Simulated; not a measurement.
# In3Cu7: a trial structure relaxed, part 2 of 3

Where does In3Cu7 go from the start given, structure listed in a database for this formula (P-1, No. 2)?

DFT PBE, scalar-relativistic, plane waves, PAW. Earlier steps stand in the parts before.

## Step 3: Rough relaxation on the coarse mesh

Changes to input.yaml since step 2:

```diff
@@ -59 +59,6 @@
   eigenvalues: true
+relax:
+  adjacent_minimum: "off"
+  f_tol: 0.04
+  max_steps: 70
+  cell: { stress_tol: 0.4 }
```

On the command line:

```bash
dft run input.yaml --threads 8 --pin off --max-ram 20480MiB --backend cpu --events-out ev --progress --plain --runs-dir out
```

Log:

```text
Warning: RAYON_NUM_THREADS=8 ignored (pool sized by the plan → 8); use --threads N
Engine: dft, x86_64-unknown-linux-gnu
Pseudopotentials: kind: paw
Pseudopotential: In, paw, valence charge 13, recommended cutoff 420 eV (normal), In.paw
Pseudopotential: Cu, paw, valence charge 19, recommended cutoff 420 eV (normal), Cu.paw
Functional definition: PBE
  parameter kappa = 0.804
  parameter beta = 0.06672455060314922
  exchange = pbe_x(kappa = kappa, mu = beta*pi^2/3)
  correlation = pbe_c(beta = beta)
Crystal: 40 atoms, lattice volume = 576.148 Å³
Basis set: ecut = 420 eV, 11247 PW (Γ), exchange–correlation on 90×128×144 points (8 copies of the dense FFT grid, shifted against one another)
Bands: 413, of which v1, the nominal top of the filled ones, is band 344 counted from 1 (343 counted from 0)
Symmetry: 2 space group operations
Space group: P-1 (ITA 2), of the structure as read, at distance tolerance 8.3e-5 Å
k-points: 12 of 16
Non-local potential: In, projectors of the file, l = 0: 2, l = 1: 2, l = 2: 2, l = 3: 2
Non-local potential: Cu, projectors of the file, l = 0: 3, l = 1: 2, l = 2: 3, l = 3: 1
PAW form: soft (Blöchl's): semilocal exchange-correlation on the pseudo side does not see the compensation charge
PAW one-centre angular grid: In, 590 points (default); XC on 64 Gauss nodes
PAW one-centre angular grid: Cu, 590 points (default); XC on 64 Gauss nodes
Initial density: superposition of atomic densities (neutral atoms: chi_scale 0, normalization atom), corrected by the library's trained network
Initial wavefunctions: pseudopotential atomic-orbital guess
Functional: x = pbe(κ = 0.804, μ = 0.2195149727645171), c = pbe(β = 0.06672455060314922)
SCF iter   1: F=—  HF=-252679.030340 eV  |F-HF|=—  |Δ(HF+E_count)|=         —  Δρ=2.68e-3  dr2=6.60e-2  ethr=1.77e-3  ⟨swp⟩=5.0  Hψ=16803  notcnv=0  defer=535
preconditioner: auto → Kerker (q_TF=auto, 2.810 Å⁻¹)  [metal: Δε(μ)=0.063 eV  Ē_g=11.765 eV  σ=0.100 eV  W_gap=0.34  n_scr=202 (ndim 8)  ℏωp=33.3 eV  f_vac=0.000  D(μ)=9.66/eV (n_scr^D=52)]
SCF iter   2: F=—  HF=-252679.028022 eV  |F-HF|=—  |Δ(HF+E_count)|=   2.32e-3  Δρ=1.12e-3  dr2=2.40e-2  ethr=9.59e-6  ⟨swp⟩=2.0  Hψ=5760  notcnv=0  defer=542
SCF iter   3: F=—  HF=-252679.026498 eV  |F-HF|=—  |Δ(HF+E_count)|=   1.52e-3  Δρ=8.86e-4  dr2=1.20e-2  ethr=3.49e-6  ⟨swp⟩=2.4  Hψ=6518  notcnv=0  defer=542
SCF iter   4: F=—  HF=-252679.025128 eV  |F-HF|=—  |Δ(HF+E_count)|=   1.37e-3  Δρ=2.20e-4  dr2=1.15e-3  ethr=1.75e-6  ⟨swp⟩=2.1  Hψ=6039  notcnv=0  defer=542
SCF iter   5: F=—  HF=-252679.025047 eV  |F-HF|=—  |Δ(HF+E_count)|=   8.13e-5  Δρ=9.41e-5  dr2=7.65e-5  ethr=1.67e-7  ⟨swp⟩=2.0  Hψ=6210  notcnv=0  defer=542
SCF iter   6: F=—  HF=-252679.025093 eV  |F-HF|=—  |Δ(HF+E_count)|=   4.59e-5  Δρ=7.39e-5  dr2=3.29e-5  ethr=1.11e-8  ⟨swp⟩=2.1  Hψ=8329  notcnv=0  defer=542
SCF iter   7: F=—  HF=-252679.025090 eV  |F-HF|=—  |Δ(HF+E_count)|=   2.63e-6  Δρ=2.59e-5  dr2=7.67e-6  ethr=4.78e-9  ⟨swp⟩=2.0  Hψ=8215  notcnv=0  defer=542
SCF iter   8: F=—  HF=-252679.025089 eV  |F-HF|=—  |Δ(HF+E_count)|=   8.27e-7  Δρ=1.00e-5  dr2=1.29e-6  ethr=1.11e-9  ⟨swp⟩=2.0  Hψ=7687  notcnv=0  defer=542
SCF iter   9: F=—  HF=-252679.025089 eV  |F-HF|=—  |Δ(HF+E_count)|=   1.42e-7  Δρ=3.59e-6  dr2=1.48e-7  ethr=1.87e-10  ⟨swp⟩=2.0  Hψ=6040  notcnv=0  defer=542
SCF iter  10: F=-252679.025089 eV  HF=-252679.025089 eV  |F-HF|=9.24e-8  |Δ(HF+E_count)|=   1.18e-8  Δρ=3.74e-6  dr2=7.05e-8  ethr=1.45e-11  ⟨swp⟩=9.2  Hψ=22583  notcnv=0
SCF 1 converged in 10 iterations: F = -252679.025089 eV  dr2 = 7.05e-8
relax step   1: F+E_penalty+E_count = -252679.02508919 eV  Δ(F+E_penalty+E_count) = +0.000e0 eV  max|allowed force component| = 1.463e-1 eV/Å  Δτ_max = 0.0000 Å  P = +4.797 GPa  Ω = 576.148 Å³  (10 SCF iters, dr2 threshold 1.00e-7 eV, accepted)
[... 15 lines left out ...]
relax step   2: F+E_penalty+E_count = -252679.36007342 eV  Δ(F+E_penalty+E_count) = -3.350e-1 eV  max|allowed force component| = 1.313e-1 eV/Å  Δτ_max = 0.0202 Å  P = +0.192 GPa  Ω = 599.907 Å³  energy of the carried Pulay correction = -1.479e-2 eV  (8 SCF iters, dr2 threshold 4.00e-6 eV, accepted)
[... 11 lines left out ...]
relax step   3: F+E_penalty+E_count = -252679.37071928 eV  Δ(F+E_penalty+E_count) = -1.065e-2 eV  max|allowed force component| = 7.263e-2 eV/Å  Δτ_max = 0.0126 Å  P = +0.052 GPa  Ω = 600.307 Å³  energy of the carried Pulay correction = -1.503e-2 eV  (6 SCF iters, dr2 threshold 1.08e-6 eV, accepted)
[... 11 lines left out ...]
relax step   4: F+E_penalty+E_count = -252679.37705303 eV  Δ(F+E_penalty+E_count) = -6.334e-3 eV  max|allowed force component| = 7.540e-3 eV/Å  Δτ_max = 0.0291 Å  P = +0.005 GPa  Ω = 600.199 Å³  energy of the carried Pulay correction = -1.496e-2 eV  (7 SCF iters, dr2 threshold 3.30e-7 eV, accepted)
[... 12 lines left out ...]
relax step   5: F+E_penalty+E_count = -252679.38996687 eV  Δ(F+E_penalty+E_count) = -1.291e-2 eV  max|allowed force component| = 7.516e-3 eV/Å  Δτ_max = 0.0000 Å  P = -0.020 GPa  Ω = 600.199 Å³  stress off target by 5.26e-2 GPa  SCF on the basis re-selected at this cell (its energy is not comparable with the rows above)  (6 SCF iters)
basis re-selected at this cell: Δ(F+E_penalty+E_count) = -1.291e-2 eV, ΔP = -0.026 GPa vs the last step (what re-selecting the basis moved, of the pressure what is left beyond the Pulay correction that the steps carried, after the strain that the cell walked since its last selection, with what the two solves' SCF thresholds leave and, on support functions, any second-order correction that the steps lacked; it is no measure of the basis error at this ecutwfc). The dense FFT grid was sized anew with the basis: this SCF ran on 48×64×72 points, the steps before it on 45×64×72, so part of this shift can come from that change (see relax.cell in the input reference). This SCF's stress stands 5.26e-2 GPa from its target on what of the cell is left free (relax.cell.stress_tol is 4.00e-1 GPa) and its largest allowed force component is 7.52e-3 eV/Å (relax.f_tol is 4.00e-2 eV/Å): within both
SCF converged after 6 iterations
Free energy (F): -252679.389967 eV
Harris-Foulkes:  -252679.389967 eV  (|F-HF|=4.05e-9)
Internal energy: -252679.339775 eV  (E = F + TS)
E sigma→0 (E₀):  -252679.364871 eV
Entropy (-TS):   -0.050192 eV (-1.255 meV/atom)
Fermi energy:    14.813182 eV
--- Per-component energies (eV) ---
  E_band       = -10737.248128
  E_kinetic    = 11319.640591
  E_local      = -142187.084803  (includes V_loc(G=0)·N_el)
  E_nonlocal   = 15376.789089
  E_hartree    = 62790.762236
  E_xc         = -5086.361261
  E_vxc        = -4422.450955  (∫ρ·V_xc dr)
  E_paw        = -96480.430581  (= ΣΔE_a)
  E_vpaw       = -16405.685683  (= ΣTr[D̂ρ^β])
  E_aug_tail   = 0.007868  (compensation charges beyond the density's cutoff)
  E_ewald      = -98412.662913
  E_smearing   = -0.050192  (= −TS)
  E_closure    = -0.000000  (closes the sum)
  Σ components = -252679.389967   (vs F -252679.389967, Δ=0.00e0)
--- Forces (eV/Å), atoms counted from 1 ---
  atom   1  In    -0.00108291     0.00124455    -0.00280950
  atom   2  In     0.00108291    -0.00124455     0.00280950
  atom   3  In    -0.00039090     0.00107954     0.00340487
  atom   4  In     0.00039090    -0.00107954    -0.00340487
  atom   5  In     0.00165060     0.00751567     0.00195238
  atom   6  In    -0.00165060    -0.00751567    -0.00195238
  atom   7  In    -0.00212539    -0.00052305    -0.00198603
  atom   8  In     0.00212539     0.00052305     0.00198603
  atom   9  In    -0.00112425    -0.00324820     0.00008893
  atom  10  In     0.00112425     0.00324820    -0.00008893
  atom  11  In     0.00013070     0.00053602     0.00233095
  atom  12  In    -0.00013070    -0.00053602    -0.00233095
  atom  13  Cu     0.00000000     0.00000000     0.00000000
  atom  14  Cu     0.00000000     0.00000000     0.00000000
  atom  15  Cu     0.00107304    -0.00029172    -0.00071097
  atom  16  Cu    -0.00107304     0.00029172     0.00071097
  atom  17  Cu     0.00616687     0.00374190     0.00297505
  atom  18  Cu    -0.00616687    -0.00374190    -0.00297505
  atom  19  Cu    -0.00285460     0.00253220    -0.00421947
  atom  20  Cu     0.00285460    -0.00253220     0.00421947
  atom  21  Cu    -0.00282728     0.00117028    -0.00025210
  atom  22  Cu     0.00282728    -0.00117028     0.00025210
  atom  23  Cu    -0.00477211     0.00400756    -0.00440189
  atom  24  Cu     0.00477211    -0.00400756     0.00440189
  atom  25  Cu    -0.00340190    -0.00693106     0.00086736
  atom  26  Cu     0.00340190     0.00693106    -0.00086736
  atom  27  Cu    -0.00011753     0.00072550     0.00028551
  atom  28  Cu     0.00011753    -0.00072550    -0.00028551
  atom  29  Cu     0.00251390    -0.00088075     0.00075365
  atom  30  Cu    -0.00251390     0.00088075    -0.00075365
  atom  31  Cu     0.00032449    -0.00063336    -0.00023883
  atom  32  Cu    -0.00032449     0.00063336     0.00023883
  atom  33  Cu    -0.00298859    -0.00314304    -0.00006326
  atom  34  Cu     0.00298859     0.00314304     0.00006326
  atom  35  Cu    -0.00208216    -0.00379179     0.00092264
  atom  36  Cu     0.00208216     0.00379179    -0.00092264
  atom  37  Cu    -0.00102103     0.00345328     0.00198786
  atom  38  Cu     0.00102103    -0.00345328    -0.00198786
  atom  39  Cu     0.00084458     0.00209913     0.00331849
  atom  40  Cu    -0.00084458    -0.00209913    -0.00331849
  max |Σ_I F_I| component: 0.00e0 eV/Å
--- Stress (GPa, compression-positive) ---
       -0.023484       0.014045       0.023256
        0.014045      -0.005710       0.001256
        0.023256       0.001256      -0.031615
  P = ⅓ Tr σ = -0.0203 GPa (-0.203 kbar)
--- Band table (eV; the first three rows and the last of 12) ---
  k-point 0: bands = ["-98.0747", "-98.0747", "-98.0479", "-98.0479", "-98.0234", "-98.0058", "-98.0058", "-97.9957", "-97.9404", "-97.9404", "-97.9118", "-97.9118", "-97.8654", "-97.8654", "-97.8360", "-97.8360", "-97.8102", "-97.8102", "-97.8040", "-97.8040", "-97.7554", "-97.7554", "-97.7505", "-97.7505", "-97.7034", "-97.7034", "-97.6851", "-97.6851", "-55.4803", "-55.4802", "-55.4513", "-55.4512", "-55.4488", "-55.4457", "-55.4456", "-55.4259", "-55.4249", "-55.4243", "-55.4242", "-55.4240", "-55.4084", "-55.4082", "-55.4046", "-55.4045", "-55.3810", "-55.3769", "-55.3769", "-55.3616", "-55.3569", "-55.3552", "-55.3551", "-55.3448", "-55.3446", "-55.3239", "-55.3206", "-55.3194", "-55.3194", "-55.3185", "-55.2887", "-55.2885", "-55.2852", "-55.2835", "-55.2753", "-55.2747", "-55.2555", "-55.2555", "-55.2501", "-55.2493", "-55.2379", "-55.2378", "-55.2204", "-55.2192", "-55.2140", "-55.2137", "-55.2085", "-55.2085", "-55.2003", "-55.2002", "-55.1965", "-55.1964", "-55.1861", "-55.1861", "-55.1790", "-55.1787", "-55.1616", "-55.1615", "-55.1534", "-55.1529", "-55.1467", "-55.1465", "-55.1372", "-55.1353", "-55.1312", "-55.1298", "-55.1216", "-55.1213", "-55.1196", "-55.1192", "-55.1112", "-55.1108", "-55.0912", "-55.0909", "-55.0830", "-55.0828", "-55.0713", "-55.0706", "-55.0686", "-55.0679", "-55.0564", "-55.0561", "-55.0437", "-55.0437", "0.1770", "0.1826", "0.1963", "0.2081", "0.2249", "0.2278", "0.2308", "0.2314", "0.2378", "0.2384", "0.2466", "0.2528", "0.2531", "0.2608", "0.2653", "0.2747", "0.2757", "0.2864", "0.2942", "0.2974", "0.3051", "0.3056", "0.3137", "0.3145", "0.3205", "0.3222", "0.3316", "0.3344", "0.3350", "0.3380", "0.3404", "0.3461", "0.3481", "0.3528", "0.3540", "0.3575", "0.3635", "0.3722", "0.3761", "0.3763", "0.3774", "0.3813", "0.3860", "0.3897", "0.3915", "0.3929", "0.3945", "0.3997", "0.4066", "0.4068", "0.4173", "0.4212", "0.4312", "0.4346", "0.4371", "0.4454", "0.4484", "0.4709", "0.4767", "0.5044", "4.7980", "6.3683", "6.5442", "6.8142", "6.8285", "7.3903", "7.5450", "8.1143", "8.1744", "8.8318", "8.8434", "8.9148", "9.2472", "9.5377", "9.6407", "9.6825", "9.7673", "9.8885", "9.9608", "10.0148", "10.1609", "10.1970", "10.3124", "10.3273", "10.3831", "10.4505", "10.4684", "10.5930", "10.6523", "10.6970", "10.7291", "10.7400", "10.8012", "10.8054", "10.8223", "10.9033", "10.9115", "10.9939", "11.0020", "11.0399", "11.0612", "11.0775", "11.1140", "11.1456", "11.1514", "11.2090", "11.2182", "11.2419", "11.2690", "11.2781", "11.2895", "11.3003", "11.3009", "11.3064", "11.3179", "11.3271", "11.3318", "11.3432", "11.3500", "11.3564", "11.3877", "11.4139", "11.4230", "11.4333", "11.4531", "11.4559", "11.4740", "11.4792", "11.4845", "11.5077", "11.5103", "11.5395", "11.5468", "11.5531", "11.5846", "11.5891", "11.6125", "11.6431", "11.6741", "11.6749", "11.6857", "11.7143", "11.7259", "11.7466", "11.7699", "11.7907", "11.7909", "11.7991", "11.8203", "11.8386", "11.8672", "11.8959", "11.8964", "11.9141", "11.9625", "12.0093", "12.0699", "12.0709", "12.0861", "12.0872", "12.1050", "12.1080", "12.1356", "12.1383", "12.1677", "12.1766", "12.1776", "12.2040", "12.2157", "12.2329", "12.2433", "12.2447", "12.2513", "12.2666", "12.2733", "12.2755", "12.3011", "12.3142", "12.3232", "12.3345", "12.3618", "12.3670", "12.3868", "12.3936", "12.3944", "12.4098", "12.4253", "12.4385", "12.4420", "12.4458", "12.4706", "12.4795", "12.5089", "12.5138", "12.5218", "12.5365", "12.5550", "12.6000", "12.6120", "12.6444", "12.6519", "12.6571", "12.6602", "12.6875", "12.7106", "12.7134", "12.7408", "12.7735", "12.7764", "12.8086", "12.8421", "12.8486", "12.8666", "12.9216", "12.9940", "13.0578", "13.1061", "13.1716", "13.2321", "13.3200", "13.3217", "13.4909", "13.5327", "13.6363", "13.6632", "13.7640", "13.8214", "13.9757", "14.2221", "14.2327", "14.3956", "14.4728", "14.7812", "14.8032", "15.0097", "15.1216", "15.8589", "15.8705", "16.2177", "16.4294", "16.9050", "17.0186", "17.2541", "17.3183", "17.3265", "17.4231", "17.4614", "17.6204", "17.8981", "17.9374", "18.1085", "18.2780", "18.2873", "18.4625", "18.6481", "18.7616", "18.9139", "19.1290", "19.4344", "19.6607", "19.7455", "19.9428", "20.2493", "20.2940", "20.5063", "20.6667", "20.7229", "20.8956", "20.9682", "21.0894", "21.2488", "21.3395", "21.4681", "21.5032", "21.6595", "21.6953", "21.7767", "21.8133", "21.9144", "22.0693", "22.1438", "22.3087", "22.3261", "22.3644", "22.4234", "22.5414", "22.6077", "22.6639", "22.7914", "23.1841", "23.4891", "23.5776", "23.6311", "23.7699", "23.8413", "24.0556", "24.2314", "24.2426", "24.2828", "24.3730", "24.4662"]
[... 3 lines left out ...]
--- Relaxed structure (4 steps of the walk, 4 accepted, 1 SCFs on fresh bases) ---
  F+E_penalty+E_count = -252679.38996687 eV   max|allowed force component| = 7.516e-3 eV/Å   (the final SCF, on the basis selected at the relaxed cell)
  cell:  # Å, volume = 600.1989 Å³
    - [6.780428004600762, -0.013153491001492669, -0.0005230653934430679]
    - [-0.018407702897575224, 9.190440234477757, 0.017741001636711648]
    - [-1.2365519857530411, -2.8811640965568435, 9.626240908387535]
  atoms:
    - { symbol: In, position: [0.20834581937465038, 0.47250613828913945, 0.9429807455219681] }
    - { symbol: In, position: [0.7916541806253494, 0.5274938617108607, 0.057019254478031765] }
    - { symbol: In, position: [0.3813947614368404, 0.005780864566695715, 0.6353069543982489] }
    - { symbol: In, position: [0.6186052385631597, 0.9942191354333043, 0.364693045601751] }
    - { symbol: In, position: [0.075256361992211, 0.7175041321899143, 0.5174821460288602] }
    - { symbol: In, position: [0.9247436380077889, 0.28249586781008595, 0.4825178539711398] }
    - { symbol: In, position: [0.8586334611489246, 0.7330762215800941, 0.8169619856064091] }
    - { symbol: In, position: [0.1413665388510755, 0.2669237784199062, 0.18303801439359083] }
    - { symbol: In, position: [0.6746913084377274, 0.16366325378313826, 0.1052776229288069] }
    - { symbol: In, position: [0.3253086915622722, 0.8363367462168619, 0.8947223770711927] }
    - { symbol: In, position: [0.4795127929604311, 0.36083407816085084, 0.622258216977877] }
    - { symbol: In, position: [0.5204872070395689, 0.6391659218391492, 0.37774178302212297] }
    - { symbol: Cu, position: [0.0, 0.0, 0.0] }
    - { symbol: Cu, position: [-1.3877787807814457e-17, 2.7755575615628914e-17, 0.5] }
    - { symbol: Cu, position: [0.698816581123847, 0.8540934043661166, 0.06229726337163287] }
    - { symbol: Cu, position: [0.30118341887615285, 0.1459065956338834, 0.9377027366283668] }
    - { symbol: Cu, position: [0.15293869516717404, 0.5366874831503323, 0.6936482494299959] }
    - { symbol: Cu, position: [0.8470613048328259, 0.463312516849668, 0.306351750570004] }
    - { symbol: Cu, position: [0.8461607344955719, 0.4262527122078804, 0.7726731393148885] }
    - { symbol: Cu, position: [0.15383926550442778, 0.5737472877921199, 0.22732686068511157] }
    - { symbol: Cu, position: [0.5608472395194319, 0.2919516683090451, 0.8675348209441809] }
    - { symbol: Cu, position: [0.43915276048056795, 0.708048331690955, 0.13246517905581895] }
    - { symbol: Cu, position: [0.7273169854527683, 0.8505409010121132, 0.5856687701123172] }
    - { symbol: Cu, position: [0.27268301454723154, 0.1494590989878869, 0.4143312298876828] }
    - { symbol: Cu, position: [0.666404510806434, -0.0006923822267286273, 0.839349780859392] }
    - { symbol: Cu, position: [0.333595489193566, 1.0006923822267286, 0.16065021914060787] }
    - { symbol: Cu, position: [0.7585352096009336, 0.1425546628957315, 0.6650030094314825] }
    - { symbol: Cu, position: [0.24146479039906626, 0.8574453371042685, 0.3349969905685175] }
    - { symbol: Cu, position: [0.45602093466992605, 0.6907363640765349, 0.6505996616561498] }
    - { symbol: Cu, position: [0.5439790653300739, 0.3092636359234652, 0.3494003383438502] }
    - { symbol: Cu, position: [0.14195266796526645, 0.23902372931084495, 0.7137666163330969] }
    - { symbol: Cu, position: [0.8580473320347337, 0.7609762706891551, 0.286233383666903] }
    - { symbol: Cu, position: [0.9688083075432741, 0.0174313474391425, 0.24936756033992905] }
    - { symbol: Cu, position: [0.031191692456725928, 0.9825686525608577, 0.750632439660071] }
    - { symbol: Cu, position: [0.23295228230964665, 0.4512114233407556, 0.43633187014902186] }
    - { symbol: Cu, position: [0.7670477176903534, 0.5487885766592444, 0.563668129850978] }
    - { symbol: Cu, position: [0.529513281005116, 0.5871271806673075, 0.8644464054275218] }
    - { symbol: Cu, position: [0.4704867189948841, 0.4128728193326926, 0.1355535945724782] }
    - { symbol: Cu, position: [0.9316528993715854, 0.23415548279941323, 0.914335760583199] }
    - { symbol: Cu, position: [0.06834710062841459, 0.765844517200587, 0.08566423941680124] }
```

It took 3 min on 8 threads of Intel Xeon Platinum 8259CL at 2.50GHz (Skylake/Cascade Lake), shared host; peak memory 9.3 GiB.

The steps of the relaxation:

| step | energy from step 1 (eV/cell) | largest force component (eV/Å) | pressure (GPa) | volume (Å³) |
| --- | --- | --- | --- | --- |
| 1 | 0.0000 | 0.1463 | 4.80 | 576.15 |
| 2 | -0.3350 | 0.1313 | 0.19 | 599.91 |
| 3 | -0.3456 | 0.0726 | 0.05 | 600.31 |
| 4 | -0.3520 | 0.0075 | 0.01 | 600.20 |
| 5 | -0.3649 | 0.0075 | -0.02 | 600.20 |

Step 1 is the start. Step 5 repeats the geometry before it on a plane-wave basis chosen anew for that cell, so its energy need not be comparable with the rows above.

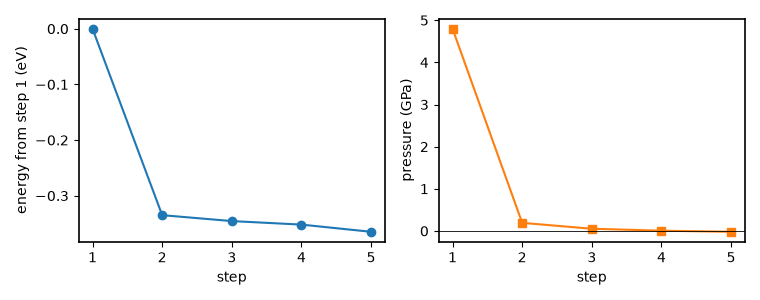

Energy and pressure along the relaxation.

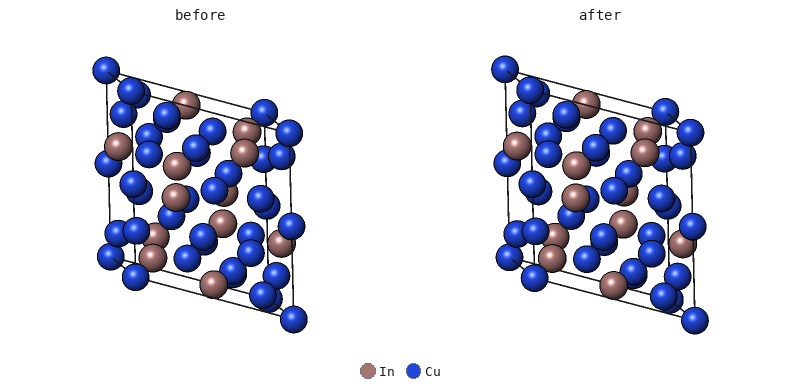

The structure before (left) and after (right) the relaxation, drawn at the same scale.

|  | before | after | change |
| --- | --- | --- | --- |
| a (Å) | 6.663 | 6.780 | +1.8 % |
| b (Å) | 9.068 | 9.190 | +1.4 % |
| c (Å) | 10.031 | 10.124 | +0.9 % |
| α (°) | 106.59 | 106.41 | -0.2 % |
| γ (°) | 90.00 | 90.23 | +0.2 % |
| volume (Å³/atom) | 14.40 | 15.00 | +4.2 % |
| shortest distance (Å) | 2.457 | 2.496 | +1.6 % |
| space group (0.01 Å) | P-1 | P-1 | same |

Forces and stress were held to the start's 2 operations: a distortion of lower symmetry was not tested.

(Part 2 of 3 ends here.)
